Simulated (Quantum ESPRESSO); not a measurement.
# PbCrO₃: moments and energy under compression and expansion

PbCrO₃ (space group Pm3̄m, No. 221); a = 4.011 Å. Three magnetic states were followed over a range of volumes, computed with PBE+U in Quantum ESPRESSO (a plane-wave cutoff of 544 eV and 6 × 6 × 6 k-points), with U = 3.5 eV on Cr d; the cell was scaled and nothing relaxed.

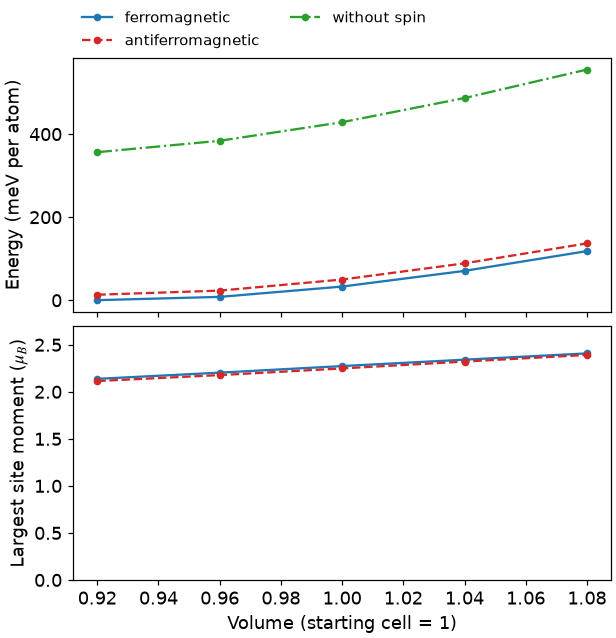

In the antiferromagnetic state all 8 magnetic neighbours at 6.95 Å are antiparallel. Of the states tried, the ferromagnetic one is lowest at every volume. In the ferromagnetic state the largest moment grows from 2.14 to 2.41 μB as the cell expands from 0.92 to 1.08. Real samples order antiferromagnetically below about 200 K (arXiv:2410.11649), possibly in a pattern that wasn't tried here. The cell is a computed one from the Materials Project, not a measured one.

Measured cost of this study's runs, whether or not they are used above (Quantum ESPRESSO's pw.x, SCF, CrPbO3, cutoff 544.2 eV), all on 2 MPI ranks of Intel Xeon 6975P-C (Granite Rapids), shared host:

| level | atoms | k-mesh | runs | wall time |
| --- | --- | --- | --- | --- |
| PBE+U, spin-polarised | 5 | 6×6×6 | 5 | 20 to 24 s each |
| PBE+U, spin-polarised | 10 | 6×6×3 | 5 | 1.8 to 2.2 min each |
| PBE+U | 5 | 6×6×6 | 5 | 11 to 13 s each |

[This study's Quantum ESPRESSO runs used version 7.5.]
